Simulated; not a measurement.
# C2HClF2Zr: one molecule under many settings

How do the results and run time of C2HClF2Zr respond when the settings are drawn wide?

Program: an electronic-structure code, Gaussian basis. Level of theory: the settings change from run to run. These are calculated values, not measurements.

## 1. The relaxed structure

The structure was relaxed beforehand with PBE0-D4 in a triple-zeta def2 set. Zr takes a core potential in def2 sets; no spin-orbit term is included.

SMILES `C#[C][Zr]([F])([F])[Cl]`, 7 atoms, charge 0, spin multiplicity 1.

Atoms are counted from 1 here; the program's logs count them from 0.

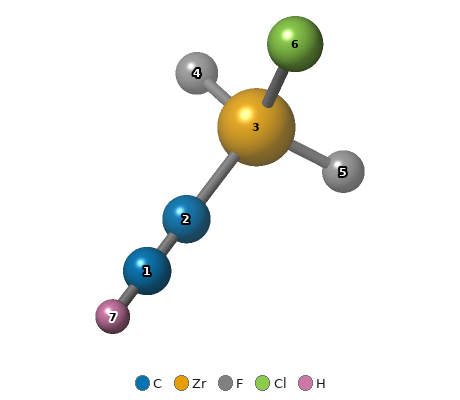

The structure; carbon blue, zirconium amber, fluorine grey, chlorine green, hydrogen pink; atoms are numbered from 1 in the order of the file.

## 2. r2SCAN0/STO-3G

Options: D4 dispersion.

File in.yaml:

```yaml
crystal:
  periodic: [false, false, false]
  atoms:
    - {symbol: C, position_ang: [1.694350, -0.989679, 1.071175]}
    - {symbol: C, position_ang: [0.778304, -0.463976, 0.470649]}
    - {symbol: Zr, position_ang: [-0.848843, 0.462938, -0.619315]}
    - {symbol: F, position_ang: [-2.024903, -0.884533, -1.213578]}
    - {symbol: F, position_ang: [-0.137925, 1.377542, -2.105924]}
    - {symbol: Cl, position_ang: [-1.960168, 1.949075, 0.797783]}
    - {symbol: H, position_ang: [2.499184, -1.451376, 1.599201]}
basis:
  gaussian: {orbitals: STO-3G}
hamiltonian: {xc: {name: r2SCAN0}, dispersion: d4}
output: {forces: true}
```

Run with:

```sh
$ dft run in.yaml --threads 4 --pin off --events-out ev --progress --plain --max-ram 10444MiB
```

Log:

```text
Functional definition: r2SCAN0
  name "r2SCAN0"
  cite "Bursch, Neugebauer, Ehlert & Grimme, J. Chem. Phys. 156, 134105 (2022) doi:10.1063/5.0086040"
  cite "Furness, Kaplan, Ning, Perdew & Sun, J. Phys. Chem. Lett. 11, 8208 (2020) doi:10.1021/acs.jpclett.0c02405"
  cite "Furness, Kaplan, Ning, Perdew & Sun, J. Phys. Chem. Lett. 11, 9248 (2020) doi:10.1021/acs.jpclett.0c03077"
  parent r2scan
  parameter a = 0.25
  parameter k0 = 0.174
  parameter k1 = 0.065
  parameter a1 = 4.9479
  exchange = (1 - a)*r2scan_x(k0 = k0, k1 = k1, a1 = a1) + a*exact_x
  correlation = r2scan_c
721 factors; integrals over basis functions are off by at most 5.7e-5 eV
mean field evaluation 1: about -115185.9511 eV, gradient 2.0e1 eV
mean field evaluation 2: about -115184.3184 eV, gradient 3.3e1 eV
mean field evaluation 4: about -115187.4213 eV, gradient 1.6e0 eV
mean field evaluation 8: about -115187.3295 eV, gradient 6.3e-2 eV
mean field -115187.32953726 eV, -4233.0562837180 hartree, gradient 6.9e-5 eV, S^2 0.000000; 0 other end points of the search recorded, 0 dependent functions left out
the calculation of the forces begins
reference -115187.32954181 eV, -4233.0562838854 hartree; 44, 44 occupied and 13, 13 virtual orbitals, 721 factors
Total energy: -115187.38210599 eV, -4233.0582155834 hartree
Atom 0 at     1.694350    -0.989679     1.071175 Å, force    -0.478733     0.272049    -0.320396 eV/Å
Atom 1 at     0.778304    -0.463976     0.470649 Å, force     0.110438    -0.122702    -0.079491 eV/Å
Atom 2 at    -0.848843     0.462938    -0.619315 Å, force    -0.338043    -0.081899    -0.921943 eV/Å
Atom 3 at    -2.024903    -0.884533    -1.213578 Å, force     0.823677     0.908143     0.319065 eV/Å
Atom 4 at    -0.137925     1.377542    -2.105924 Å, force    -0.500468    -0.679010     0.945026 eV/Å
Atom 5 at    -1.960168     1.949075     0.797783 Å, force     0.035996    -0.104478    -0.188590 eV/Å
Atom 6 at     2.499184    -1.451376     1.599201 Å, force     0.347134    -0.192103     0.246330 eV/Å
Dipole moment:     0.132479    -0.253988    -0.364042 e Å
```

It took 1.6 s on 4 threads of Intel Xeon at 2.80GHz, shared host.

Largest force 1.267 eV/Å, dipole 2.23 D.

## 3. RPBE/ANO-RCC-VTZP

Set apart from the defaults: atoms shaken by 0.03 Å.

File in.yaml:

```yaml
crystal:
  periodic: [false, false, false]
  atoms:
    - {symbol: C, position_ang: [1.642623, -1.007490, 1.104789]}
    - {symbol: C, position_ang: [0.855717, -0.419214, 0.482254]}
    - {symbol: Zr, position_ang: [-0.864884, 0.421775, -0.638890]}
    - {symbol: F, position_ang: [-1.986756, -0.931166, -1.193369]}
    - {symbol: F, position_ang: [-0.101913, 1.328149, -2.091432]}
    - {symbol: Cl, position_ang: [-1.953300, 1.918853, 0.769086]}
    - {symbol: H, position_ang: [2.488451, -1.393252, 1.628185]}
basis:
  gaussian: {orbitals: ANO-RCC-VTZP}
hamiltonian: {xc: {name: RPBE}}
output: {forces: true}
```

The command is unchanged.

Log:

```text
Functional definition: RPBE
  name "RPBE"
  cite "Hammer, Hansen & Nørskov, Phys. Rev. B 59, 7413 (1999) doi:10.1103/PhysRevB.59.7413"
  cite "Perdew, Burke & Ernzerhof, Phys. Rev. Lett. 77, 3865 (1996) doi:10.1103/PhysRevLett.77.3865"
  parameter kappa = 0.804
  parameter beta = 0.06672455060314922
  exchange = rpbe_x(kappa = kappa, mu = beta*pi^2/3)
  correlation = pbe_c(beta = beta)
1793 factors; their error is unknown
mean field evaluation 1: about -117999.6614 eV, gradient 7.9e1 eV
mean field evaluation 2: about -117816.3775 eV, gradient 2.8e2 eV
mean field evaluation 4: about -118008.2207 eV, gradient 3.8e1 eV
mean field evaluation 8: about -118012.0489 eV, gradient 3.9e-1 eV
mean field evaluation 16: about -118012.0199 eV, gradient 1.4e-3 eV
mean field -118012.01991129 eV, -4336.8617403197 hartree, gradient 3.6e-5 eV, S^2 0.000000; 0 other end points of the search recorded, 0 dependent functions left out
the calculation of the forces begins
reference -118012.01998141 eV, -4336.8617428966 hartree; 44, 44 occupied and 192, 192 virtual orbitals, 1793 factors
Total energy: -118012.01998141 eV, -4336.8617428966 hartree
Relativity: scalar
Atom 0 at     1.642623    -1.007490     1.104789 Å, force     5.228100    -3.201784     3.710830 eV/Å
Atom 1 at     0.855717    -0.419214     0.482254 Å, force    -5.594375     3.526920    -4.063521 eV/Å
Atom 2 at    -0.864884     0.421775    -0.638890 Å, force     1.570461     0.574975     1.179021 eV/Å
Atom 3 at    -1.986756    -0.931166    -1.193369 Å, force    -1.127164    -1.356222    -0.593782 eV/Å
Atom 4 at    -0.101913     1.328149    -2.091432 Å, force     0.231816     0.399447    -0.754881 eV/Å
Atom 5 at    -1.953300     1.918853     0.769086 Å, force    -0.336488     0.369806     0.322795 eV/Å
Atom 6 at     2.488451    -1.393252     1.628185 Å, force     0.027650    -0.313141     0.199538 eV/Å
Dipole moment:     0.108249    -0.156234     0.056152 e Å
```

Run time: 6.5 s. Hardware: 4 threads of Intel Xeon at 2.80GHz, shared host; peak memory 0.58 GiB.

Largest force 7.762 eV/Å, dipole 0.95 D.

## 4. wB97/cc-pVTZ-DK

Set apart from the defaults: the search for lower states set to light.

File in.yaml:

```yaml
crystal:
  periodic: [false, false, false]
  atoms:
    - {symbol: C, position_ang: [1.694350, -0.989679, 1.071175]}
    - {symbol: C, position_ang: [0.778304, -0.463976, 0.470649]}
    - {symbol: Zr, position_ang: [-0.848843, 0.462938, -0.619315]}
    - {symbol: F, position_ang: [-2.024903, -0.884533, -1.213578]}
    - {symbol: F, position_ang: [-0.137925, 1.377542, -2.105924]}
    - {symbol: Cl, position_ang: [-1.960168, 1.949075, 0.797783]}
    - {symbol: H, position_ang: [2.499184, -1.451376, 1.599201]}
basis:
  gaussian: {orbitals: cc-pVTZ-DK}
hamiltonian: {xc: {name: wB97}}
scf: {lower_state_search: light}
```

Launched as before.

Log:

```text
Functional definition: wB97
  name "wB97"
  cite "Chai & Head-Gordon, J. Chem. Phys. 128, 084106 (2008) doi:10.1063/1.2834918"
  cite "Becke, J. Chem. Phys. 107, 8554 (1997) doi:10.1063/1.475007"
  parameter omega = 0.4/bohr
  parameter cx1 = 1.13116
  parameter cx2 = -2.74915
  parameter cx3 = 12.0900
  parameter cx4 = -5.71642
  parameter css1 = -2.55352
  parameter css2 = 11.8926
  parameter css3 = -26.9452
  parameter css4 = 17.0927
  parameter cos1 = 3.99051
  parameter cos2 = -17.0066
  parameter cos3 = 1.07292
  parameter cos4 = 8.88211
  # The coefficients of nought are those of the uniform gas.
  exchange = spin_sum(e_x_unif_sr(omega)*poly(b97_u_x, 1, cx1, cx2, cx3, cx4)) + exact_x_lr(omega)
  correlation = spin_sum(e_c_pw_same_spin*poly(b97_u_same, 1, css1, css2, css3, css4))
      + integral(e_c_pw_opposite_spin*poly(b97_u_opposite, 1, cos1, cos2, cos3, cos4))
1500 factors; their error is unknown
400 factors; integrals over basis functions are off by at most 1.4e-4 eV
mean field evaluation 1: about -118015.0302 eV, gradient 6.4e1 eV
mean field evaluation 2: about -118008.9424 eV, gradient 9.8e1 eV
mean field evaluation 4: about -118022.5739 eV, gradient 3.5e0 eV
mean field evaluation 8: about -118022.6023 eV, gradient 1.7e-1 eV
mean field evaluation 16: about -118022.5642 eV, gradient 1.8e-4 eV
mean field -118022.56417299 eV, -4337.2492347902 hartree, gradient 4.5e-5 eV, S^2 0.000000; 0 other end points of the search recorded, 0 dependent functions left out
reference -118022.56415277 eV, -4337.2492340469 hartree; 44, 44 occupied and 201, 201 virtual orbitals, 1500 factors
Total energy: -118022.56415277 eV, -4337.2492340469 hartree
Relativity: scalar
```

Wall time 8 s (4 threads of Intel Xeon at 2.80GHz, shared host); peak memory 0.66 GiB.

## 5. r2SCAN/def2-TZVP

Options: a grid of angular degree 47, finite nuclei, D3(BJ) dispersion.

Changes to in.yaml since step 4:

```diff
@@ -11,4 +11,3 @@
 basis:
-  gaussian: {orbitals: cc-pVTZ-DK}
-hamiltonian: {xc: {name: wB97}}
-scf: {lower_state_search: light}
+  gaussian: {orbitals: def2-TZVP, final_grid: {core_spheres: 20, valence_spheres: 16, degree: 47}, nuclear_model: gaussian}
+hamiltonian: {xc: {name: r2SCAN}, dispersion: d3bj}
```

Launched as before.

Log:

```text
Warning: the engine holds no damping parameters fitted to this dispersion correction and functional, so the run takes those fitted to r2scan beside the three-body term, which d3bj leaves out (hamiltonian.dispersion, under Limitations)
Functional definition: r2SCAN
  name "r2SCAN"
  cite "Furness, Kaplan, Ning, Perdew & Sun, J. Phys. Chem. Lett. 11, 8208 (2020) doi:10.1021/acs.jpclett.0c02405"
  cite "Furness, Kaplan, Ning, Perdew & Sun, J. Phys. Chem. Lett. 11, 9248 (2020) doi:10.1021/acs.jpclett.0c03077"
  parent r2scan
  parameter k0 = 0.174
  parameter k1 = 0.065
  parameter a1 = 4.9479
  exchange = r2scan_x(k0 = k0, k1 = k1, a1 = a1)
  correlation = r2scan_c
1293 factors; their error is unknown
mean field evaluation 1: about -21321.7651 eV, gradient 7.4e1 eV
mean field evaluation 2: about -21193.9520 eV, gradient 2.5e2 eV
mean field evaluation 4: about -21328.4168 eV, gradient 3.9e1 eV
mean field evaluation 8: about -21332.5916 eV, gradient 2.2e-1 eV
mean field evaluation 16: about -21332.5859 eV, gradient 4.0e-4 eV
mean field -21332.58593921 eV, -783.9580735200 hartree, gradient 5.1e-5 eV, S^2 0.000000; 0 other end points of the search recorded, 0 dependent functions left out
reference -21332.58596246 eV, -783.9580743741 hartree; 30, 30 occupied and 177, 177 virtual orbitals, 1293 factors
Total energy: -21332.63300332 eV, -783.9598030939 hartree
```

Wall time 3.5 s (4 threads of Intel Xeon at 2.80GHz, shared host); peak memory 0.32 GiB.

## 6. PBE-QIDH/x2c-TZVPPall

Changes to in.yaml since step 5:

```diff
@@ -11,3 +11,3 @@
 basis:
-  gaussian: {orbitals: def2-TZVP, final_grid: {core_spheres: 20, valence_spheres: 16, degree: 47}, nuclear_model: gaussian}
-hamiltonian: {xc: {name: r2SCAN}, dispersion: d3bj}
+  gaussian: {orbitals: x2c-TZVPPall}
+hamiltonian: {xc: {name: PBE-QIDH}}
```

Launched as before.

Log:

```text
Functional definition: PBE-QIDH
  name "PBE-QIDH"
  cite "Brémond, Sancho-García, Pérez-Jiménez & Adamo, J. Chem. Phys. 141, 031101 (2014) doi:10.1063/1.4890314"
  cite "Perdew, Burke & Ernzerhof, Phys. Rev. Lett. 77, 3865 (1996) doi:10.1103/PhysRevLett.77.3865"
  parameter a = 3^(-1/3)
  parameter c = 1/3
  exchange = (1 - a)*pbe_x + a*exact_x
  correlation = (1 - c)*pbe_c + c*(mp2_os + mp2_ss)
1714 factors; integrals over basis functions are off by at most 6.7e-4 eV
mean field evaluation 1: about -117962.4279 eV, gradient 6.0e1 eV
mean field evaluation 2: about -117962.5057 eV, gradient 6.0e1 eV
mean field evaluation 4: about -117969.0821 eV, gradient 7.0e0 eV
mean field evaluation 8: about -117969.2005 eV, gradient 1.3e0 eV
mean field evaluation 16: about -117969.2042 eV, gradient 4.3e-4 eV
mean field -117969.20416652 eV, -4335.2882907210 hartree, gradient 4.6e-6 eV, S^2 0.000000; 0 other end points of the search recorded, 0 dependent functions left out
23 core orbitals not correlated: weight in the atoms' cores, before any rotation towards them, 1.000 or more for the frozen orbitals, at most 0.000 for the correlated occupied ones
reference -117969.20418903 eV, -4335.2882915482 hartree; 21, 21 occupied and 215, 215 virtual orbitals, 1714 factors
second order -41.09210706 eV of doubles, -0.00000000 eV of singles
Total energy: -117982.90155805 eV, -4335.7916605753 hartree
Relativity: scalar
```

It took 8 s on 4 threads of Intel Xeon at 2.80GHz, shared host; peak memory 0.82 GiB.

(Continued in part 2 of 2.)
